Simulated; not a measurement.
# SiC (F-43m): H_C, q = +1

Aim: the structure, spin and electronic states of H_C in SiC (F-43m) with charge +1. The model is a cell of 54 host atoms with 1 C taken out and 1 H put in.

Method: plane-wave PAW DFT, r2SCAN; relaxation and single points of a defect supercell at fixed charge in a uniform background.

## 1. The starting structure

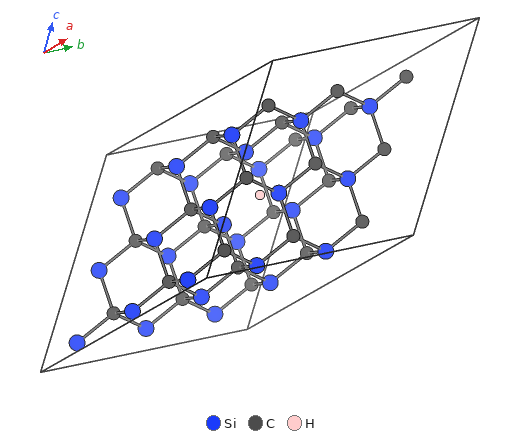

Start, viewed from a free direction; silicon blue, carbon dark grey, hydrogen pink.

The cell holds 54 atoms: 27 Si, 26 C and 1 H. Cell: a = 9.242 Å, b = 9.242 Å, c = 9.242 Å, α = 60.0°, β = 60.0°, γ = 60.0°. It derives from SiC (space group F-43m). Nearest the centre at fractional (0.417, 0.417, 0.417): H28 at 0.00 Å, Si29 at 1.89 Å, Si33 at 1.89 Å, Si45 at 1.89 Å, Si27 at 1.89 Å, C46 at 3.08 Å, C34 at 3.08 Å, C16 at 3.08 Å. The cell carries charge +1.

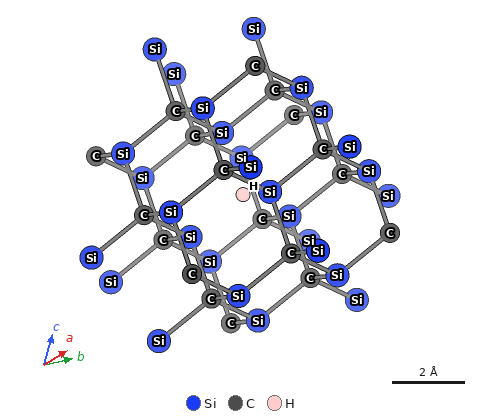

The atoms within 5 Å of the centre.

Known beforehand: the electronic dielectric constant, 7.06, and the static one, 10.43, computed on the host (DFPT, PBEsol, on the r2SCAN cell), and a cell off the functional's own equilibrium shifts the ionic part.

The cell's shortest repeat is 9.2 Å.

## 2. Relaxing the atoms, r2SCAN

Each atom starts 0.05 Å or so off its site in a random direction: a symmetric start keeps its symmetry, and would miss off-centre moves and Jahn–Teller distortions. Forces are taken on a 2×2×2 shifted mesh. The cell holds 1 electron fewer than the neutral one, with a uniform background that keeps it neutral on the whole.

Contents of qp1.relax/input.yaml:

```yaml
crystal:
  lattice:
    - [0.0, 6.53488873, 6.53488873]
    - [6.53488873, 0.0, 6.53488873]
    - [6.53488873, 6.53488873, 0.0]
  atoms:
    - { symbol: Si, position: [0.0, 0.0, 0.0] }
    - { symbol: C, position: [0.08333333, 0.08333333, 0.08333333] }
    - { symbol: Si, position: [0.0, 0.0, 0.33333333] }
    - { symbol: C, position: [0.08333333, 0.08333333, 0.41666667] }
    - { symbol: Si, position: [0.0, 0.0, 0.66666667] }
    - { symbol: C, position: [0.08333333, 0.08333333, 0.75] }
    - { symbol: Si, position: [0.0, 0.33333333, 0.0] }
    - { symbol: C, position: [0.08333333, 0.41666667, 0.08333333] }
    - { symbol: Si, position: [0.0, 0.33333333, 0.33333333] }
    - { symbol: C, position: [0.08333333, 0.41666667, 0.41666667] }
    - { symbol: Si, position: [0.0, 0.33333333, 0.66666667] }
    - { symbol: C, position: [0.08333333, 0.41666667, 0.75] }
    - { symbol: Si, position: [0.0, 0.66666667, 0.0] }
    - { symbol: C, position: [0.08333333, 0.75, 0.08333333] }
    - { symbol: Si, position: [0.0, 0.66666667, 0.33333333] }
    - { symbol: C, position: [0.08333333, 0.75, 0.41666667] }
    - { symbol: Si, position: [0.0, 0.66666667, 0.66666667] }
    - { symbol: C, position: [0.08333333, 0.75, 0.75] }
    - { symbol: Si, position: [0.33333333, 0.0, 0.0] }
    - { symbol: C, position: [0.41666667, 0.08333333, 0.08333333] }
    - { symbol: Si, position: [0.33333333, 0.0, 0.33333333] }
    - { symbol: C, position: [0.41666667, 0.08333333, 0.41666667] }
    - { symbol: Si, position: [0.33333333, 0.0, 0.66666667] }
    - { symbol: C, position: [0.41666667, 0.08333333, 0.75] }
    - { symbol: Si, position: [0.33333333, 0.33333333, 0.0] }
    - { symbol: C, position: [0.41666667, 0.41666667, 0.08333333] }
    - { symbol: Si, position: [0.33333333, 0.33333333, 0.33333333] }
    - { symbol: H, position: [0.41666667, 0.41666667, 0.41666667] }
    - { symbol: Si, position: [0.33333333, 0.33333333, 0.66666667] }
    - { symbol: C, position: [0.41666667, 0.41666667, 0.75] }
    - { symbol: Si, position: [0.33333333, 0.66666667, 0.0] }
    - { symbol: C, position: [0.41666667, 0.75, 0.08333333] }
    - { symbol: Si, position: [0.33333333, 0.66666667, 0.33333333] }
    - { symbol: C, position: [0.41666667, 0.75, 0.41666667] }
    - { symbol: Si, position: [0.33333333, 0.66666667, 0.66666667] }
    - { symbol: C, position: [0.41666667, 0.75, 0.75] }
    - { symbol: Si, position: [0.66666667, 0.0, 0.0] }
    - { symbol: C, position: [0.75, 0.08333333, 0.08333333] }
    - { symbol: Si, position: [0.66666667, 0.0, 0.33333333] }
    - { symbol: C, position: [0.75, 0.08333333, 0.41666667] }
    - { symbol: Si, position: [0.66666667, 0.0, 0.66666667] }
    - { symbol: C, position: [0.75, 0.08333333, 0.75] }
    - { symbol: Si, position: [0.66666667, 0.33333333, 0.0] }
    - { symbol: C, position: [0.75, 0.41666667, 0.08333333] }
    - { symbol: Si, position: [0.66666667, 0.33333333, 0.33333333] }
    - { symbol: C, position: [0.75, 0.41666667, 0.41666667] }
    - { symbol: Si, position: [0.66666667, 0.33333333, 0.66666667] }
    - { symbol: C, position: [0.75, 0.41666667, 0.75] }
    - { symbol: Si, position: [0.66666667, 0.66666667, 0.0] }
    - { symbol: C, position: [0.75, 0.75, 0.08333333] }
    - { symbol: Si, position: [0.66666667, 0.66666667, 0.33333333] }
    - { symbol: C, position: [0.75, 0.75, 0.41666667] }
    - { symbol: Si, position: [0.66666667, 0.66666667, 0.66666667] }
    - { symbol: C, position: [0.75, 0.75, 0.75] }
  host:
    repeats: [3, 3, 3]
    atoms:
      - { symbol: Si, position: [0.0, 0.0, 0.0] }
      - { symbol: C, position: [0.25, 0.25, 0.25] }
total_charge: 1
basis:
  ecutwfc: 500
  xc_grid: 2
hamiltonian:
  xc: r2scan
  pseudopotentials: { kind: paw, paw: { folder: soft_1 } }
kpoints:
  mp_grid: { grid: [2, 2, 2], shift: [0.5, 0.5, 0.5] }
scf:
  occupations: { method: fixed }
  max_iter: 100
output:
  forces: true
  charged_corrections:
    epsilon: 7.06
    static_epsilon: 10.43
    defect_position: [0.416667, 0.416667, 0.416667]
relax:
  f_tol: 0.02
  max_steps: 80
  random_displacement: { amplitude: 0.05, seed: 8311 }
checkpoint:
  write: "../qp1.relax.run"
  compress: false
  write_wavefunctions: true
  write_every: 100000
```

The run is started by

```
> dft run input.yaml --threads 4 --pin off --max-ram 7536MiB --backend cpu --events-out ev --progress --plain --runs-dir out
```

Numbers of over 12 decimals in the logs are rounded to 6 here.

The log of the run:

```text
[... repeated set-up lines and file paths are left out, and long positions are rounded to six places ...]
Engine: dft, x86_64-unknown-linux-gnu
Pseudopotentials: kind: paw
Pseudopotential: Si, paw, valence charge 4, recommended cutoff 500 eV (meta_gga), soft_1/Si.paw
Pseudopotential: C, paw, valence charge 4, recommended cutoff 500 eV (meta_gga), soft_1/C.paw
Pseudopotential: H, paw, valence charge 1, recommended cutoff 500 eV (meta_gga), soft_1/H.paw
Functional definition: r2SCAN
  parameter k0 = 0.174
  parameter k1 = 0.065
  parameter a1 = 4.9479
  exchange = r2scan_x(k0 = k0, k1 = k1, a1 = a1)
  correlation = r2scan_c
Crystal: 54 atoms, lattice volume = 558.142 Å³
Basis set: ecut = 500 eV, 14163 PW (Γ), exchange–correlation on 144×144×144 points (8 copies of the dense FFT grid, shifted against one another)
Bands: 160, of which v1, the nominal top of the filled ones, is band 106 counted from 1 (105 counted from 0)
Symmetry: 1 space group operations
k-points: 4 of 8 (time reversal used)
Non-local potential: Si, projectors of the file, l = 0: 2, l = 1: 2, l = 2: 1
Non-local potential: C, projectors of the file, l = 0: 2, l = 1: 2, l = 2: 1
Non-local potential: H, projectors of the file, l = 0: 2, l = 1: 1
PAW form: soft (Blöchl's): semilocal exchange-correlation on the pseudo side does not see the compensation charge
PAW frozen core: Si, regenerated for the run's functional (the file was generated under x = pbe(κ = 0.804, μ = 0.219515), c = pbe(β = 0.066725))
PAW frozen core: C, regenerated for the run's functional (the file was generated under x = pbe(κ = 0.804, μ = 0.219515), c = pbe(β = 0.066725))
PAW one-centre angular grid: Si, 302 points (default); XC on 160 Gauss nodes
PAW one-centre angular grid: C, 302 points (default); XC on 219 of its mesh's 2255 points in the sphere
PAW one-centre angular grid: H, 302 points (default); XC on 160 Gauss nodes
Initial density: superposition of atomic densities (chi_scale 0.1, normalization cell, long waves kept (reshape's long-wave potential 0.09 eV rms))
Initial wavefunctions: pseudopotential atomic-orbital guess
Functional: x = r2scan, c = r2scan; τ floored in thin density (d = 2e-4 eV/Å³)
SCF iter   1: F=—  HF=-23863.794248 eV  |F-HF|=—  |Δ(HF+E_count)|=         —  Δρ=1.33e-1  dr2=1.25e2  dr2_τ=1.36e1  ethr=3.10e-3  ⟨swp⟩=4.0  Hψ=2237  notcnv=0  defer=208
preconditioner: auto → Resta (q_TF=auto, 2.322 Å⁻¹)  ε∞=3.9  [insulator: Δε(μ)=0.046 eV  Ē_g=13.460 eV  n_scr=112 (ndim 8)  ℏωp=22.9 eV  f_vac=0.000  ε∞_Penn≈3.9]
SCF iter   2: F=—  HF=-23832.451839 eV  |F-HF|=—  |Δ(HF+E_count)|=    3.13e1  Δρ=4.84e-2  dr2=1.22e1  dr2_τ=1.46e0  ethr=3.10e-3  ⟨swp⟩=4.0  Hψ=1370  notcnv=0  defer=208
SCF iter   3: F=—  HF=-23833.178412 eV  |F-HF|=—  |Δ(HF+E_count)|=   7.27e-1  Δρ=1.88e-2  dr2=1.30e0  dr2_τ=4.21e-2  ethr=3.10e-3  ⟨swp⟩=3.0  Hψ=1021  notcnv=0  defer=208
SCF iter   4: F=—  HF=-23833.444494 eV  |F-HF|=—  |Δ(HF+E_count)|=   2.66e-1  Δρ=1.74e-3  dr2=1.29e-2  dr2_τ=1.62e-3  ethr=6.14e-4  ⟨swp⟩=2.5  Hψ=833  notcnv=0  defer=208
SCF iter   5: F=—  HF=-23833.447420 eV  |F-HF|=—  |Δ(HF+E_count)|=   2.93e-3  Δρ=5.31e-4  dr2=2.03e-3  dr2_τ=2.36e-4  ethr=6.06e-6  ⟨swp⟩=2.5  Hψ=871  notcnv=0  defer=208
SCF iter   6: F=—  HF=-23833.447166 eV  |F-HF|=—  |Δ(HF+E_count)|=   2.53e-4  Δρ=1.42e-4  dr2=1.18e-4  dr2_τ=8.80e-6  ethr=9.57e-7  ⟨swp⟩=2.2  Hψ=922  notcnv=0  defer=208
SCF iter   7: F=—  HF=-23833.447195 eV  |F-HF|=—  |Δ(HF+E_count)|=   2.85e-5  Δρ=3.82e-5  dr2=1.02e-5  dr2_τ=7.20e-7  ethr=5.56e-8  ⟨swp⟩=2.0  Hψ=859  notcnv=0  defer=208
SCF iter   8: F=-23833.447196 eV  HF=-23833.447196 eV  |F-HF|=4.28e-7  |Δ(HF+E_count)|=   1.35e-6  Δρ=1.18e-5  dr2=1.07e-6  dr2_τ=1.07e-7  ethr=4.72e-9  ⟨swp⟩=4.0  Hψ=1820  notcnv=0
SCF 1 converged in 8 iterations: F = -23833.447196 eV  dr2 = 1.07e-6
  greatest PAW one-centre occupation: 0.668 electrons in one spin orbital (limit 2), on the C atom at site 23 (counted from 0), in its partial waves of l = 0
relax step   1: F+E_penalty+E_count = -23833.44719552 eV  Δ(F+E_penalty+E_count) = +0.000e0 eV  max|allowed force component| = 2.243e0 eV/Å  Δτ_max = 0.0000 Å  (8 SCF iters, dr2 threshold 1.00e-5 eV, accepted)
[... the SCF cycles and remarks between the steps are left out from here to the last step ...]
relax step   2: F+E_penalty+E_count = -23834.95602584 eV  Δ(F+E_penalty+E_count) = -1.509e0 eV  max|allowed force component| = 1.169e0 eV/Å  Δτ_max = 0.1512 Å  (6 SCF iters, dr2 threshold 1.00e-4 eV, accepted)
relax step   3: F+E_penalty+E_count = -23835.38101247 eV  Δ(F+E_penalty+E_count) = -4.250e-1 eV  max|allowed force component| = 2.940e-1 eV/Å  Δτ_max = 0.0514 Å  (5 SCF iters, dr2 threshold 8.54e-5 eV, accepted)
relax step   4: F+E_penalty+E_count = -23835.44588758 eV  Δ(F+E_penalty+E_count) = -6.488e-2 eV  max|allowed force component| = 5.148e-1 eV/Å  Δτ_max = 0.0868 Å  (5 SCF iters, dr2 threshold 5.47e-6 eV, accepted)
relax step   5: F+E_penalty+E_count = -23835.62284858 eV  Δ(F+E_penalty+E_count) = -1.770e-1 eV  max|allowed force component| = 8.931e-1 eV/Å  Δτ_max = 0.1970 Å  (5 SCF iters, dr2 threshold 1.68e-5 eV, accepted)
relax step   6: F+E_penalty+E_count = -23835.83509993 eV  Δ(F+E_penalty+E_count) = -2.123e-1 eV  max|allowed force component| = 6.541e-1 eV/Å  Δτ_max = 0.1954 Å  (5 SCF iters, dr2 threshold 1.00e-4 eV, accepted)
relax step   7: F+E_penalty+E_count = -23836.06781793 eV  Δ(F+E_penalty+E_count) = -2.327e-1 eV  max|allowed force component| = 4.849e-1 eV/Å  Δτ_max = 0.1922 Å  (5 SCF iters, dr2 threshold 1.00e-4 eV, accepted)
relax step   8: F+E_penalty+E_count = -23836.19673415 eV  Δ(F+E_penalty+E_count) = -1.289e-1 eV  max|allowed force component| = 3.152e-1 eV/Å  Δτ_max = 0.1944 Å  (5 SCF iters, dr2 threshold 1.00e-4 eV, accepted)
relax step   9: F+E_penalty+E_count = -23836.25707044 eV  Δ(F+E_penalty+E_count) = -6.034e-2 eV  max|allowed force component| = 2.106e-1 eV/Å  Δτ_max = 0.1538 Å  (6 SCF iters, dr2 threshold 4.20e-5 eV, accepted)
relax step  10: F+E_penalty+E_count = -23836.26895946 eV  Δ(F+E_penalty+E_count) = -1.189e-2 eV  max|allowed force component| = 9.454e-2 eV/Å  Δτ_max = 0.0236 Å  (4 SCF iters, dr2 threshold 1.87e-5 eV, accepted)
relax step  11: F+E_penalty+E_count = -23836.27140446 eV  Δ(F+E_penalty+E_count) = -2.445e-3 eV  max|allowed force component| = 7.023e-2 eV/Å  Δτ_max = 0.0358 Å  (5 SCF iters, dr2 threshold 1.80e-6 eV, accepted)
relax step  12: F+E_penalty+E_count = -23836.27227358 eV  Δ(F+E_penalty+E_count) = -8.691e-4 eV  max|allowed force component| = 1.776e-2 eV/Å  Δτ_max = 0.0105 Å  (4 SCF iters, dr2 threshold 9.94e-7 eV, accepted)
iter 1 solved again at ethr=3.79e-10 eV; its pass at ethr=3.10e-3 eV (dr2=8.03e-7 eV) is discarded
SCF iter   1: F=—  HF=-23836.272273 eV  |F-HF|=—  |Δ(HF+E_count)|=         —  Δρ=1.33e-5  dr2=8.03e-7  dr2_τ=6.40e-8  ethr=3.79e-10  ⟨swp⟩=1.0  Hψ=1512  notcnv=0  defer=202
SCF iter   2: F=—  HF=-23836.272274 eV  |F-HF|=—  |Δ(HF+E_count)|=   2.56e-7  Δρ=8.04e-6  dr2=2.75e-7  dr2_τ=6.56e-9  ethr=3.79e-10  ⟨swp⟩=2.2  Hψ=793  notcnv=0  defer=202
SCF iter   3: F=-23836.272274 eV  HF=-23836.272274 eV  |F-HF|=3.88e-9  |Δ(HF+E_count)|=   1.96e-7  Δρ=1.95e-6  dr2=2.13e-8  dr2_τ=3.50e-9  ethr=4.72e-11  ⟨swp⟩=5.0  Hψ=1886  notcnv=0
SCF 13 converged in 3 iterations: F = -23836.272274 eV  dr2 = 2.13e-8
relax step  13: F+E_penalty+E_count = -23836.27227377 eV  Δ(F+E_penalty+E_count) = -1.946e-7 eV  max|allowed force component| = 1.781e-2 eV/Å  Δτ_max = 0.0000 Å  (3 SCF iters, accepted)
NSCF: frozen V_eff on 4 k-points
the band table was solved once a step of the walk had ended and its energy, with any forces and stress, was formed, with the checks that follow a solve (3768 applications of the Hamiltonian). They found nothing against the state; [...]
iter 1 solved again at ethr=1.00e-11 eV; its pass at ethr=3.10e-3 eV (dr2=2.13e-8 eV) is discarded
SCF iter   1: F=—  HF=-23836.272274 eV  |F-HF|=—  |Δ(HF+E_count)|=         —  Δρ=1.95e-6  dr2=2.13e-8  dr2_τ=3.50e-9  ethr=1.00e-11  ⟨swp⟩=1.0  Hψ=1776  notcnv=0
SCF iter   2: F=-23836.272274 eV  HF=-23836.272274 eV  |F-HF|=4.44e-9  |Δ(HF+E_count)|=   5.17e-9  Δρ=1.11e-6  dr2=6.27e-9  dr2_τ=1.98e-10  ethr=1.00e-11  ⟨swp⟩=3.0  Hψ=1484  notcnv=0
SCF 14 converged in 2 iterations: F = -23836.272274 eV  dr2 = 6.27e-9
NSCF: frozen V_eff on 4 k-points
the band table was solved once a step of the walk had ended and its energy, with any forces and stress, was formed, with the checks that follow a solve (2413 applications of the Hamiltonian). They found nothing against the state; [...]
SCF converged after 2 iterations
Free energy (F): -23836.272274 eV
Harris-Foulkes:  -23836.272274 eV  (|F-HF|=4.44e-9)
Internal energy: -23836.272274 eV  (E = F + TS)
E sigma→0 (E₀):  -23836.272274 eV
Fermi energy:    9.889414 eV
--- Per-component energies (eV) ---
  E_band       = 651.162038
  E_kinetic    = 3516.577983
  E_local      = -2610.750017  (includes V_loc(G=0)·N_el)
  E_nonlocal   = 1163.253321
  E_hartree    = 897.140163
  E_xc         = -2688.297727
  E_vxc        = -3111.424588  (∫ρ·V_xc dr)
  E_paw        = -16635.814872  (= ΣΔE_a)
  E_vpaw       = -245.172594  (= ΣTr[D̂ρ^β])
  E_aug_tail   = 0.000311  (compensation charges beyond the density's cutoff)
  E_vtau       = 144.397340  (kinetic-family band-sum trace: ∫τ·v_τ [+ j·A + Jᵃ·Aᵃ] dr)
  E_ewald      = -7475.673621
  E_core_change = -2.707815  (= ΣΔE_core)
  E_smearing   = -0.000000  (= −TS)
  E_closure    = 0.000000  (closes the sum)
  E_deformation_potential = 17.914490  (in the stress; not in F)
  Σ components = -23836.272274   (vs F -23836.272274, Δ=0.00e0)
--- Forces (eV/Å), atoms counted from 1 ---
  atom   1  Si     0.00197896     0.00724696    -0.00196518
  atom   2  C      0.00058159    -0.00040422    -0.00038848
  [... 9 atoms left out ...]
  atom  12  C     -0.00398537     0.00492356     0.00165721
  [... 3 atoms left out ...]
  atom  16  C      0.00339560     0.00127645     0.00002438
  [... 10 atoms left out ...]
  atom  27  Si     0.00453560     0.00681921     0.00517243
  atom  28  H     -0.01281310     0.01138252    -0.01562587
  atom  29  Si    -0.00494047    -0.00149390     0.00167008
  atom  30  C     -0.00791133     0.00835434    -0.00641823
  [... 2 atoms left out ...]
  atom  33  Si     0.00979146    -0.00661146     0.01720157
  atom  34  C      0.00357158    -0.00370631     0.00183053
  [... 10 atoms left out ...]
  atom  45  Si    -0.01372120     0.00297957     0.00593763
  atom  46  C     -0.00339657     0.00575426     0.00160124
  [... 8 atoms left out ...]
  max |Σ_I F_I| component: 7.84e-3 eV/Å
--- Charged-cell corrections in eV (Makov–Payne, q = +1.000 e, ε = 10.430) ---
  F (periodic)     = -23836.272274  (uncorrected; the corrections below are reported, never added to it)
  E_corr1          = +0.242156  (monopole, q²α_M/2εL)
  F Makov-Payne    = -23836.030118  (F + E_corr1; no measured alignment; for a localised charge, not one spread in a band: unchecked)
  no potential alignment in this run, which stands beside a crystal: run the host's input off dft write-host-input, and read the two finished runs by dft place-levels (neither reads a slab, a wire or a sheet, whose cell leaves a vacuum)
--- Band table (eV) ---
  k-point 0: bands = ["-6.7621", "-5.6856", "-5.0786", "-5.0148", [... 152 left out ...] "17.8010", "17.8342", "17.8677", "18.1813"]
  k-point 1: bands = ["-6.4088", "-6.0255", "-5.6570", "-5.4003", [... 152 left out ...] "17.7940", "17.8489", "17.9959", "18.0083"]
  [... further k-points left out ...]
--- Relaxed structure (13 steps of the walk, 13 accepted, 0 SCFs on fresh bases) ---
  F+E_penalty+E_count = -23836.27227377 eV   max|allowed force component| = 1.781e-2 eV/Å
  atoms:
    - { symbol: Si, position: [-0.003275, -0.002552, 0.002666] }
    - { symbol: C, position: [0.080903, 0.081677, 0.084924] }
    [... 9 atoms left out ...]
    - { symbol: C, position: [0.075989, 0.414649, 0.752720] }
    [... 3 atoms left out ...]
    - { symbol: C, position: [0.087434, 0.744151, 0.417196] }
    [... 10 atoms left out ...]
    - { symbol: Si, position: [0.322387, 0.323062, 0.352550] }
    - { symbol: H, position: [0.492608, 0.494043, 0.339259] }
    - { symbol: Si, position: [0.322657, 0.323297, 0.667474] }
    - { symbol: C, position: [0.413020, 0.413791, 0.744707] }
    [... 2 atoms left out ...]
    - { symbol: Si, position: [0.335559, 0.686513, 0.322004] }
    - { symbol: C, position: [0.416478, 0.751446, 0.418632] }
    [... 10 atoms left out ...]
    - { symbol: Si, position: [0.685541, 0.336316, 0.322156] }
    - { symbol: C, position: [0.750565, 0.417221, 0.418672] }
    [... 8 atoms left out ...]
```

The job ended after 2.8 min (4 threads of Intel Xeon Platinum 8259CL at 2.50GHz (Skylake/Cascade Lake), shared host; peak memory 2.8 GiB).

The steps of the relaxation:

```tsv
step	energy less that of the first step (eV)	largest force component (eV/Å)
1	0.0000	2.2428
2	-1.5088	1.1689
3	-1.9338	0.2940
4	-1.9987	0.5148
5	-2.1757	0.8931
6	-2.3879	0.6541
7	-2.6206	0.4849
8	-2.7495	0.3152
9	-2.8099	0.2106
10	-2.8218	0.0945
11	-2.8242	0.0702
12	-2.8251	0.0178
13	-2.8251	0.0178
```

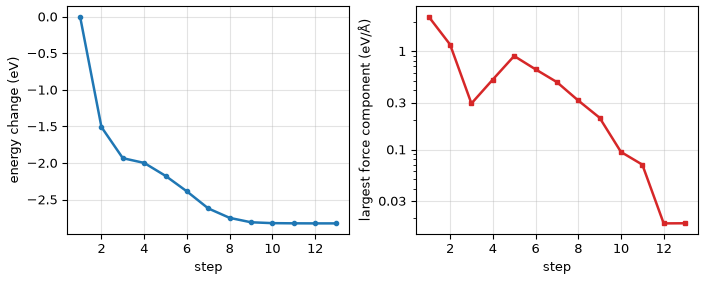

Energy and largest force along the relaxation.

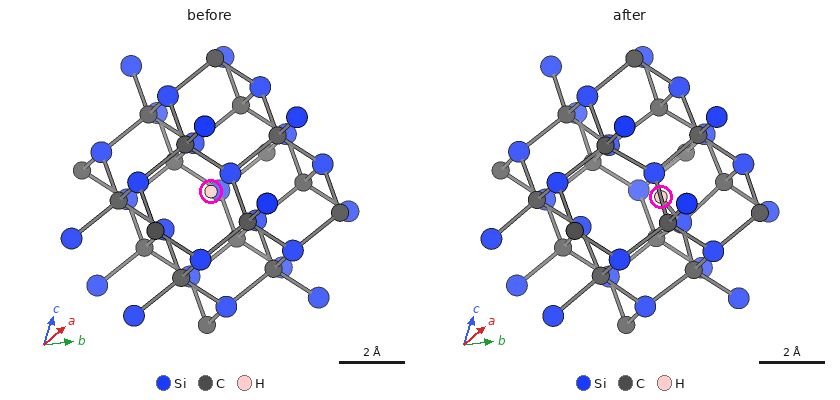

Before and after: the atoms that start within 5 Å of the centre. H28, which moves most, is ringed if it is among them.

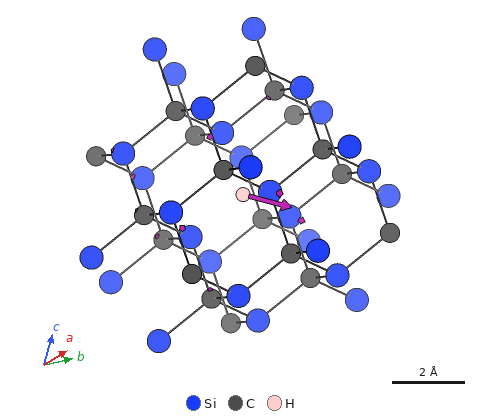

Displacements in the relaxation from the typed sites near the centre, exaggerated, the mean shift taken out; the longest in the cell stands for 1.01 Å.

The atoms that moved most (Å, from the sites as typed, ahead of the random displacement, the mean shift of all atoms taken out):

```tsv
atom	dx	dy	dz	length
H28	-0.001	-0.005	1.009	1.009
Si33	0.055	-0.055	0.151	0.170
Si45	-0.054	0.055	0.150	0.168
Si27	0.058	0.058	-0.132	0.155
Si29	-0.061	-0.060	-0.128	0.154
C26	0.056	0.056	-0.037	0.087
C30	-0.054	-0.054	-0.036	0.084
Si23	-0.015	0.015	-0.068	0.072
```

The largest force component ends at 0.0178 eV/Å, within the tolerance of 0.02 eV/Å. The energy fell by 2.83 eV, counted from the randomly displaced start.

Neighbours of H28 at the end:

```tsv
atom	distance (Å)
Si33	1.632
Si45	1.637
C32	2.495
C44	2.498
C34	2.499
C46	2.502
Si27	2.662
Si29	2.662
```

(Continued in part 2 of 2.)

[Logs are printed without paths, hosts, clocks, repeated set-up lines and the standing remarks that a program may print on its own settings, such as how far it seeks lower states.]

[Hosts, paths, dates, database ids (printed as entryN), source tags and the programs' standing remarks are cut or masked in the printed files.]

[A defect's name tells the site on which it was built; relaxed atoms can leave that site.]

[For some hosts the program warned that the k-mesh of the response run may be too coarse for force constants and the static dielectric constant; such warnings are not shown here.]
